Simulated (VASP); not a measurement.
# Mesh, vacuum, cutoff and functional for a few sheets of WS2

How far does the level below the vacuum of a few sheets of WS2 depend on the numerical settings, and how far on the functional?

Program: VASP 6.6.1. Level of theory: PBE, no spin polarisation; plane waves and PAW (S, W), in the first sound run; inputs show where later runs differ. Results are calculated unless marked as measured.

### Step 1. Set-up

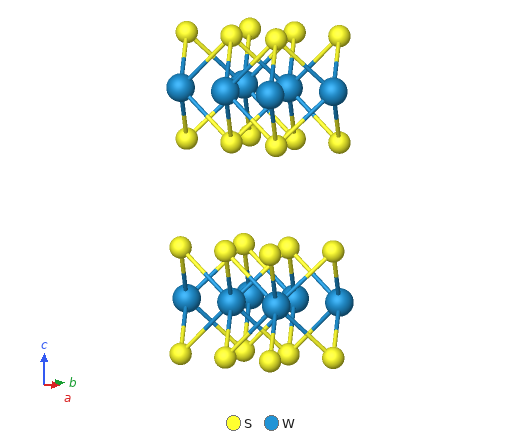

Start, viewed from the side, with the c axis up; sulfur yellow, tungsten blue. 3×2×1 cells are drawn.

The cell holds 6 atoms: 4 S and 2 W. Cell: a = 3.180 Å, b = 3.180 Å, c = 24.375 Å, α = 90.0°, β = 90.0°, γ = 120.0°. It derives from WS2 (Tungstenite). a few sheets cut from a layered arrangement of the crystal. Vacuum lies along c.

### Step 2. The base run

The base run sets the number that all others are held against.

Input file INCAR:

```
SYSTEM = WS2
PREC = Normal
ENCUT = 350
EDIFF = 1E-06
NELM = 120
ISMEAR = 0
SIGMA = 0.05
LREAL = .FALSE.
ALGO = Normal
GGA = PE
NBANDS = 24
LASPH = .TRUE.
LORBIT = 11
LWAVE = .FALSE.
LCHARG = .FALSE.
KPAR = 4
IDIPOL = 3
LDIPOL = .TRUE.
DIPOL = 0.5 0.5 0.5
LVHAR = .TRUE.
LVACPOTAV = .TRUE.
NEDOS = 1500
```

Input file POSCAR:

```
WS2
1.0
    3.1800000000      0.0000000000      0.0000000000
   -1.5900000000      2.7539607840      0.0000000000
    0.0000000000      0.0000000000     24.3750000000
S W
4 2
Direct
    0.3333333330      0.6666666670      0.6923076920
    0.3333333330      0.6666666670      0.5641025640
    0.6666666670      0.3333333330      0.4358974360
    0.6666666670      0.3333333330      0.3076923080
    0.6666666670      0.3333333330      0.6282051280
    0.3333333330      0.6666666670      0.3717948720
```

Input file KPOINTS:

```
Automatic mesh
0
Gamma
9 9 1
0 0 0
```

Potentials, in the order of the species: S and W (PBE family, release 64).

Run with:

```bash
$ mpirun -np 4 vasp_std
```

Log:

```text
[banner, memory and clock lines left out]
running    4 mpi-ranks, on    1 nodes
 distrk:  each k-point on    1 cores,    4 groups
 distr:  one band on    1 cores,    1 groups

 POSCAR found type information on POSCAR S W
 POSCAR found :  2 types and       6 ions
 LDA part: xc-table for (Slater+PW92), standard interpolation
 POSCAR, INCAR and KPOINTS ok, starting setup
 FFT: planning ... GRIDC
 FFT: planning ... GRID_SOFT
 FFT: planning ... GRID
 WAVECAR not read
 entering main loop
       N       E                     dE             d eps       ncg     rms          rms(c)
DAV:   1     0.209177521802E+03    0.20918E+03   -0.11798E+04   576   0.893E+02
DAV:   2    -0.288337332948E+02   -0.23801E+03   -0.23215E+03   864   0.223E+02
DAV:   3    -0.497763602915E+02   -0.20943E+02   -0.20804E+02   768   0.734E+01
DAV:   4    -0.503014370876E+02   -0.52508E+00   -0.52359E+00   832   0.131E+01
DAV:   5    -0.503184526340E+02   -0.17016E-01   -0.16999E-01   776   0.210E+00    0.399E+01
DAV:   6    -0.478220433337E+02    0.24964E+01   -0.11724E+01   840   0.166E+01    0.181E+01
DAV:   7    -0.475421302008E+02    0.27991E+00   -0.34802E+00   776   0.106E+01    0.879E+00
DAV:   8    -0.474100308836E+02    0.13210E+00   -0.44372E-01   800   0.415E+00    0.141E+00
DAV:   9    -0.474041037130E+02    0.59272E-02   -0.80735E-02   848   0.150E+00    0.503E-01
DAV:  10    -0.474020935217E+02    0.20102E-02   -0.15847E-02   832   0.728E-01    0.441E-01
DAV:  11    -0.474019813627E+02    0.11216E-03   -0.27018E-03   824   0.314E-01    0.120E-01
DAV:  12    -0.474017924748E+02    0.18889E-03   -0.70379E-04   800   0.154E-01    0.839E-02
DAV:  13    -0.474017927947E+02   -0.31992E-06   -0.68822E-05   800   0.451E-02    0.406E-02
DAV:  14    -0.474018503685E+02   -0.57574E-04   -0.11271E-04   728   0.474E-02    0.226E-02
DAV:  15    -0.474018582403E+02   -0.78718E-05   -0.94236E-06   808   0.192E-02    0.232E-02
DAV:  16    -0.474019219762E+02   -0.63736E-04   -0.16132E-05   688   0.185E-02    0.222E-02
DAV:  17    -0.474019360032E+02   -0.14027E-04   -0.18241E-05   696   0.157E-02    0.166E-02
DAV:  18    -0.474019437142E+02   -0.77110E-05   -0.72522E-07   528   0.432E-03    0.850E-03
DAV:  19    -0.474019699340E+02   -0.26220E-04   -0.16259E-06   560   0.459E-03    0.823E-03
DAV:  20    -0.474019841564E+02   -0.14222E-04   -0.42486E-07   488   0.310E-03    0.312E-03
DAV:  21    -0.474019984192E+02   -0.14263E-04   -0.75001E-07   528   0.355E-03    0.755E-03
DAV:  22    -0.474020024344E+02   -0.40152E-05   -0.13465E-07   456   0.172E-03    0.499E-03
DAV:  23    -0.474020048638E+02   -0.24294E-05   -0.15016E-07   464   0.140E-03    0.127E-03
DAV:  24    -0.474020055145E+02   -0.65066E-06   -0.45102E-08   384   0.955E-04
|                                                                             |
|           W    W    AA    RRRRR   N    N  II  N    N   GGGG   !!!           |
|           W    W   A  A   R    R  NN   N  II  NN   N  G    G  !!!           |
|           W    W  A    A  R    R  N N  N  II  N N  N  G       !!!           |
|           W WW W  AAAAAA  RRRRR   N  N N  II  N  N N  G  GGG   !            |
|           WW  WW  A    A  R   R   N   NN  II  N   NN  G    G                |
|           W    W  A    A  R    R  N    N  II  N    N   GGGG   !!!           |
|                                                                             |
|     Did not find any points to average over, which means that no vacuum     |
|     field-free region was found. Please increase the size of  your cell     |
|     in the dimension of the dipole correction to obtain accurate            |
|     workfunction values.                                                    |
|                                                                             |

   1 F= -.47402006E+02 E0= -.47402006E+02  d E =-.782114E-11
```

Run time: 8 s. Hardware: 4 MPI ranks of Intel Xeon 6975P-C (Granite Rapids), shared host; peak memory 0.71 GiB; 28 s of CPU time.

The logs omit lines about the potential files and the build; timing stands in the text.

From OUTCAR (step 2):

```text
ion  position               nearest neighbor table
   1  0.333  0.667  0.692-   5 2.41   5 2.41   5 2.41
   2  0.333  0.667  0.564-   5 2.41   5 2.41   5 2.41
   3  0.667  0.333  0.436-   6 2.41   6 2.41   6 2.41
   4  0.667  0.333  0.308-   6 2.41   6 2.41   6 2.41
   5  0.667  0.333  0.628-   2 2.41   1 2.41   2 2.41   1 2.41   2 2.41   1 2.41
   6  0.333  0.667  0.372-   3 2.41   4 2.41   3 2.41   4 2.41   3 2.41   4 2.41

  LATTYP: Found a hexagonal cell.
 ALAT       =     3.1800000000
 C/A-ratio  =     7.6650943396

 Subroutine GETGRP returns: Found 12 space group operations
 (whereof 12 operations were pure point group operations)

The static configuration has the point symmetry D_3d.

 Found     12 irreducible k-points:

   k-points           NKPTS =     12   k-points in BZ     NKDIM =     12   number of bands    NBANDS=     24

   dimension x,y,z NGX =    16 NGY =   16 NGZ =  112
   dimension x,y,z NGXF=    32 NGYF=   32 NGZF=  224

   ENCUT  =  350.0 eV  25.72 Ry    5.07 a.u.   4.85  4.85 37.18*2*pi/ulx,y,z

   NELECT =      36.0000    total number of electrons

 k-points in reciprocal lattice and weights: Automatic mesh
   0.00000000  0.00000000  0.00000000       0.012
   0.11111111  0.00000000  0.00000000       0.074
   0.22222222  0.00000000  0.00000000       0.074
   0.33333333  0.00000000  0.00000000       0.074
   0.44444444  0.00000000  0.00000000       0.074
   0.11111111  0.11111111  0.00000000       0.074
   0.22222222  0.11111111  0.00000000       0.148
   0.33333333  0.11111111  0.00000000       0.148
   0.44444444  0.11111111  0.00000000       0.074
   0.22222222  0.22222222  0.00000000       0.074
   0.33333333  0.22222222  0.00000000       0.148
   0.33333333  0.33333333  0.00000000       0.025

 dipolmoment           0.000000      0.000000     -0.000000 electrons x Angstroem

 average (electrostatic) potential at core
       1 -91.4483       2 -91.4595       3 -91.4595       4 -91.4483       5 -45.7164
       6 -45.7164

 E-fermi :   0.6032

 k-point     1 :       0.0000    0.0000    0.0000
  band No.  band energies     occupation
    ...
     14      -1.6182      2.00000
     15      -1.6182      2.00000
     16      -1.5854      2.00000
     17      -0.2060      2.00000
     18       0.3934      2.00000
     19       2.8970      0.00000
     20       2.8972      0.00000
     21       2.9055      0.00000
     22       2.9056      0.00000
     23       3.0362      0.00000
    ...

 k-point     2 :       0.1111    0.0000    0.0000
  band No.  band energies     occupation
    ...
     14      -1.9200      2.00000
     15      -1.5112      2.00000
     16      -1.1477      2.00000
     17      -0.2737      2.00000
     18       0.1208      2.00000
     19       2.6170      0.00000
     20       2.7261      0.00000
     21       2.7646      0.00000
     22       2.8477      0.00000
     23       2.8751      0.00000
    ...

 k-point     3 :       0.2222    0.0000    0.0000
  band No.  band energies     occupation
    ...
     14      -2.1617      2.00000
     15      -1.7068      2.00000
     16      -1.3447      2.00000
     17      -0.7039      2.00000
     18      -0.6433      2.00000
     19       2.1727      0.00000
     20       2.5549      0.00000
     21       2.5556      0.00000
     22       2.6519      0.00000
     23       2.9728      0.00000
    ...

  Total        0.4641348      0.4641348      1.3882595     -0.0000000      0.0000000     -0.0000000
  in kB        3.4835758      3.4835758     10.4196167     -0.0000000      0.0000000     -0.0000000
  external PRESSURE =       5.7955894 kB  Pullay stress =       0.0000000 kB

  energy-cutoff  :      350.00
  volume of cell :      213.47
      direct lattice vectors                 reciprocal lattice vectors
     3.180000000  0.000000000  0.000000000     0.314465409  0.181556688  0.000000000
    -1.590000000  2.753960784  0.000000000     0.000000000  0.363113377  0.000000000
     0.000000000  0.000000000 24.375000000     0.000000000  0.000000000  0.041025641

 POSITION                                       TOTAL-FORCE (eV/Angst)
 -----------------------------------------------------------------------------------
     -0.00000      1.83597     16.87500        -0.000000     -0.000000      0.165684
     -0.00000      1.83597     13.75000         0.000000      0.000000     -0.074186
      1.59000      0.91799     10.62500         0.000000      0.000000      0.074186
      1.59000      0.91799      7.50000         0.000000      0.000000     -0.165684
      1.59000      0.91799     15.31250         0.000000      0.000000      0.031991
     -0.00000      1.83597      9.06250        -0.000000      0.000000     -0.031991
 -----------------------------------------------------------------------------------
    total drift:                                0.000000     -0.000000     -0.000000

  FREE ENERGIE OF THE ION-ELECTRON SYSTEM (eV)
  ---------------------------------------------------
  free  energy   TOTEN  =       -47.4020055145 eV

  energy  without entropy=      -47.4020055145  energy(sigma->0) =      -47.40200551

 vacuum level on the upper side and lower side of the slab         5.710         5.710

 total charge
# of ion       s       p       d       tot
------------------------------------------
    1        1.359   2.360   0.000   3.719
    2        1.360   2.359   0.000   3.719
    3        1.360   2.359   0.000   3.719
    4        1.359   2.360   0.000   3.719
    5        0.565   0.708   4.257   5.530
    6        0.565   0.708   4.257   5.530
--------------------------------------------------
tot          6.566  10.856   8.514  25.936

[... 3 further parts left out ...]
```

This run has no spin polarisation, although W can carry a moment. The gap is read on the k-mesh alone, so it is an upper bound where the band edges lie off the mesh. The data set W keeps the semicore shell frozen, which is cheaper and a little less accurate.

This step gave:

```yaml
electronic_cycles: 24
electrons: 36
free_energy_toten: -47.40 eV
fermi_energy: 0.6032 eV
metallic: no
dipole_moment: 0, 0, 0 e·Å
vacuum_levels: 5.71, 5.71 eV
ionisation_potentials_of_the_upper_and_lower_face: 5.317, 5.317 eV
electron_affinities_of_the_upper_and_lower_face: 3.900, 3.900 eV
highest_filled_level_below_the_vacuum: 5.317 eV
gap_on_the_k_mesh: 1.417 eV
least_direct_gap_on_the_k_mesh: 1.771 eV
```

The planar average of the electrostatic potential oscillates, so the rows of the table below give means over windows of 2.5 Å about each position, cut where the curve ends. Its maxima inside the range that stand out by 2 % of the span (Å: eV): 8.3: -6.27, 9.8: -6.30, 12.2: 4.38, 14.6: -6.30, 16.1: -6.27. Its minima: 7.5: -14.9, 9.0: -10.2, 10.6: -14.8, 13.8: -14.8, 15.3: -10.2, 16.9: -14.9.

Zero at the Fermi level. Planar average of the electrostatic potential against height; means over each step:

| height (Å) | planar average of the electrostatic potential (eV) |
| --- | --- |
| 0.0 | 5.11 |
| 2.5 | 5.11 |
| 5.0 | 4.98 |
| 7.5 | -6.82 |
| 10.0 | -9.76 |
| 12.5 | -0.502 |
| 15.0 | -9.12 |
| 17.5 | -3.81 |
| 20.0 | 5.09 |
| 22.5 | 5.11 |

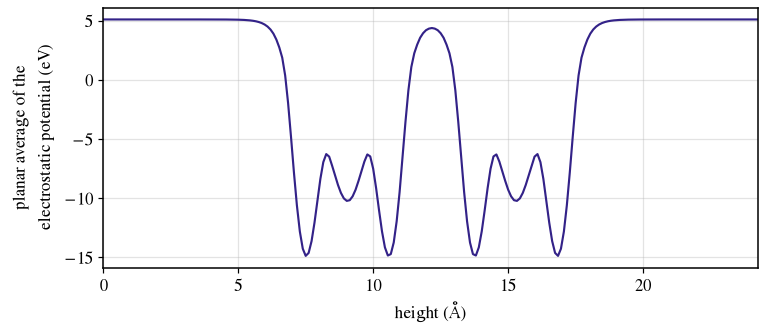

Planar average of the electrostatic potential against height.

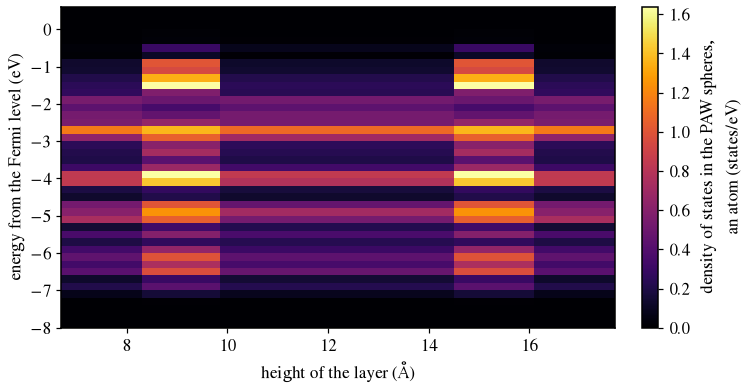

Density of states in the PAW spheres, an atom over height of the layer and energy from the Fermi level.

Force by atom:

| atom | x (eV/Å) | y (eV/Å) | z (eV/Å) | size |
| --- | --- | --- | --- | --- |
| S1 | 0.000 | 0.000 | 0.166 | 0.166 |
| S2 | 0.000 | 0.000 | -0.074 | 0.074 |
| S3 | 0.000 | 0.000 | 0.074 | 0.074 |
| S4 | 0.000 | 0.000 | -0.166 | 0.166 |
| W5 | 0.000 | 0.000 | 0.032 | 0.032 |
| W6 | 0.000 | 0.000 | -0.032 | 0.032 |

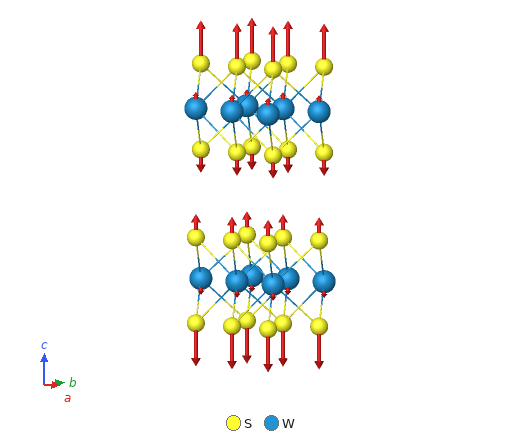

Force as arrows, the longest 0.166 eV/Å. 3×2×1 cells are drawn.

The highest filled level lies 5.32 eV below the vacuum at the upper face.

The map of layer states is cut here 0.5 eV above the Fermi level, so it leaves out the states above that.

### Step 3. Another mesh, mesh points along a 3, k-mesh 3×3×1

The mesh decides how well the Fermi level or the band edge is found.

INCAR, as its differences from that of step 2:

```diff
@@ -15,3 +15,3 @@
 LCHARG = .FALSE.
-KPAR = 4
+NCORE = 4
 IDIPOL = 3
@@ -21,2 +21 @@
 LVACPOTAV = .TRUE.
-NEDOS = 1500
```

POSCAR is that of step 2.

Input file KPOINTS:

```
Automatic mesh
0
Gamma
3 3 1
0 0 0
```

Run with:

```bash
$ mpirun -np 4 vasp_std
```

Log:

```text
[banner, memory and clock lines left out]
running    4 mpi-ranks, on    1 nodes
 distrk:  each k-point on    4 cores,    1 groups
 distr:  one band on    4 cores,    1 groups

 POSCAR found type information on POSCAR S W
 POSCAR found :  2 types and       6 ions
 LDA part: xc-table for (Slater+PW92), standard interpolation
 POSCAR, INCAR and KPOINTS ok, starting setup
 FFT: planning ... GRIDC
 FFT: planning ... GRID_SOFT
 FFT: planning ... GRID
 WAVECAR not read
 entering main loop
       N       E                     dE             d eps       ncg     rms          rms(c)
DAV:   1     0.201116342165E+03    0.20112E+03   -0.12035E+04   144   0.902E+02
DAV:   2    -0.279934570810E+02   -0.22911E+03   -0.22122E+03   224   0.212E+02
DAV:   3    -0.495884228423E+02   -0.21595E+02   -0.21397E+02   192   0.735E+01
DAV:   4    -0.501188739331E+02   -0.53045E+00   -0.52901E+00   208   0.130E+01
DAV:   5    -0.501298915705E+02   -0.11018E-01   -0.11012E-01   200   0.188E+00    0.396E+01
DAV:   6    -0.477901963873E+02    0.23397E+01   -0.11446E+01   200   0.162E+01    0.178E+01
DAV:   7    -0.475543602614E+02    0.23584E+00   -0.40972E+00   200   0.114E+01    0.934E+00
DAV:   8    -0.473432459959E+02    0.21111E+00   -0.69806E-01   208   0.509E+00    0.120E+00
DAV:   9    -0.473396820255E+02    0.35640E-02   -0.86912E-02   200   0.158E+00    0.626E-01
DAV:  10    -0.473372613511E+02    0.24207E-02   -0.17732E-02   216   0.764E-01    0.321E-01
DAV:  11    -0.473370631980E+02    0.19815E-03   -0.23801E-03   224   0.291E-01    0.128E-01
DAV:  12    -0.473369361334E+02    0.12706E-03   -0.56540E-04   200   0.135E-01    0.692E-02
DAV:  13    -0.473369342968E+02    0.18366E-05   -0.66429E-05   216   0.418E-02    0.383E-02
DAV:  14    -0.473369844716E+02   -0.50175E-04   -0.44988E-05   176   0.278E-02    0.792E-03
DAV:  15    -0.473370036870E+02   -0.19215E-04   -0.58099E-06   192   0.116E-02    0.115E-02
DAV:  16    -0.473370455486E+02   -0.41862E-04   -0.50622E-06   160   0.916E-03    0.791E-03
DAV:  17    -0.473370712623E+02   -0.25714E-04   -0.15427E-05   168   0.103E-02    0.636E-03
DAV:  18    -0.473370794055E+02   -0.81432E-05   -0.42267E-07   120   0.316E-03    0.249E-03
DAV:  19    -0.473371081352E+02   -0.28730E-04   -0.14551E-06   128   0.411E-03    0.241E-03
DAV:  20    -0.473371176617E+02   -0.95264E-05   -0.34913E-07   128   0.213E-03    0.210E-03
DAV:  21    -0.473371289203E+02   -0.11259E-04   -0.56489E-07   120   0.254E-03    0.146E-03
DAV:  22    -0.473371333976E+02   -0.44773E-05   -0.23511E-07   120   0.136E-03    0.548E-04
DAV:  23    -0.473371341194E+02   -0.72179E-06   -0.29411E-08    96   0.589E-04
 [... a notice as in an earlier step ...]

   1 F= -.47337134E+02 E0= -.47337134E+02  d E =-.120702E-15
```

The job ended after 4.8 s (4 MPI ranks; peak memory 0.44 GiB; 16 s of CPU time).

Parts of OUTCAR (step 3):

```text
The static configuration has the point symmetry D_3d.

 Found      3 irreducible k-points:

   k-points           NKPTS =      3   k-points in BZ     NKDIM =      3   number of bands    NBANDS=     24

   NELECT =      36.0000    total number of electrons

 E-fermi :   0.6615

 k-point     1 :       0.0000    0.0000    0.0000
  band No.  band energies     occupation
    ...
     14      -1.6147      2.00000
     15      -1.6147      2.00000
     16      -1.6068      2.00000
     17      -0.2111      2.00000
     18       0.3836      2.00000
     19       2.9006      0.00000
     20       2.9007      0.00000
     21       2.9082      0.00000
     22       2.9083      0.00000
     23       3.0454      0.00000
    ...

 k-point     2 :       0.3333    0.0000    0.0000
  band No.  band energies     occupation
    ...
     14      -1.8019      2.00000
     15      -1.6402      2.00000
     16      -1.5884      2.00000
     17      -1.2221      2.00000
     18      -1.1020      2.00000
     19       2.4795      0.00000
     20       2.5910      0.00000
     21       2.6591      0.00000
     22       2.8152      0.00000
     23       3.5601      0.00000
    ...

  Total        0.8877132      0.8877132      0.5389509      0.0000000      0.0000000      0.0000000
  in kB        6.6627537      6.6627537      4.0451092      0.0000000      0.0000000      0.0000000
  external PRESSURE =       5.7902055 kB  Pullay stress =       0.0000000 kB

 POSITION                                       TOTAL-FORCE (eV/Angst)
 -----------------------------------------------------------------------------------
     -0.00000      1.83597     16.87500         0.000000      0.000000     -0.013476
     -0.00000      1.83597     13.75000         0.000000      0.000000      0.125353
      1.59000      0.91799     10.62500        -0.000000      0.000000     -0.125353
      1.59000      0.91799      7.50000        -0.000000     -0.000000      0.013476
      1.59000      0.91799     15.31250         0.000000     -0.000000      0.065055
     -0.00000      1.83597      9.06250         0.000000     -0.000000     -0.065055
 -----------------------------------------------------------------------------------
    total drift:                                0.000000     -0.000000     -0.000000

  FREE ENERGIE OF THE ION-ELECTRON SYSTEM (eV)
  ---------------------------------------------------
  free  energy   TOTEN  =       -47.3371341194 eV

  energy  without entropy=      -47.3371341194  energy(sigma->0) =      -47.33713412

 vacuum level on the upper side and lower side of the slab         5.719         5.719

 total charge
# of ion       s       p       d       tot
------------------------------------------
    1        1.359   2.358   0.000   3.717
    2        1.359   2.359   0.000   3.718
    3        1.359   2.359   0.000   3.718
    4        1.359   2.358   0.000   3.717
    5        0.560   0.698   4.277   5.535
    6        0.560   0.698   4.277   5.535
--------------------------------------------------
tot          6.557  10.830   8.554  25.941

[... 7 parts as in an earlier step ...]

[... 3 further parts left out ...]
```

A gap read on the k-mesh alone can miss the band edges.

This step gave:

* electronic cycles: 23
* free energy (TOTEN): -47.34 eV
* Fermi energy: 0.6615 eV
* vacuum levels: 5.719, 5.719 eV
* ionisation potentials of the upper and lower face: 5.335, 5.335 eV
* electron affinities of the upper and lower face: 3.869, 3.869 eV
* highest filled level below the vacuum: 5.335 eV
* gap on the k-mesh: 1.466 eV
* least direct gap on the k-mesh: 1.747 eV

Force by atom:

| atom | x (eV/Å) | y (eV/Å) | z (eV/Å) | size |
| --- | --- | --- | --- | --- |
| S1 | 0.000 | 0.000 | -0.013 | 0.013 |
| S2 | 0.000 | 0.000 | 0.125 | 0.125 |
| S3 | 0.000 | 0.000 | -0.125 | 0.125 |
| S4 | 0.000 | 0.000 | 0.013 | 0.013 |
| W5 | 0.000 | 0.000 | 0.065 | 0.065 |
| W6 | 0.000 | 0.000 | -0.065 | 0.065 |

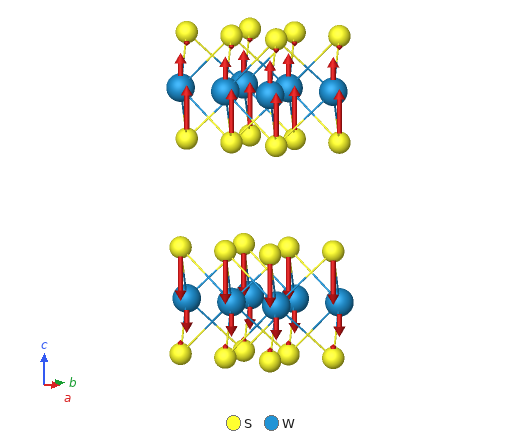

Force as arrows, the longest 0.125 eV/Å. 3×2×1 cells are drawn.

Against the base run its depth below the vacuum changes by +0.02 eV and the energy by +10.8 meV an atom.

(Continued in part 2 of 5.)

[Lines on the potential files, build, host, timing and source positions are cut from VASP's logs without a mark.]

[Logs are printed without paths, hosts, clocks, repeated set-up lines and the standing remarks that a program may print on its own settings, such as how far it seeks lower states.]

[Hosts, paths, dates, database ids (printed as entryN), source tags and the programs' standing remarks are cut or masked in the printed files.]

[Runs that stopped without an error message from VASP are left out.]

[In band tables of VASP the shares of atoms and orbitals are scaled to a sum of 1 inside the atoms' spheres.]
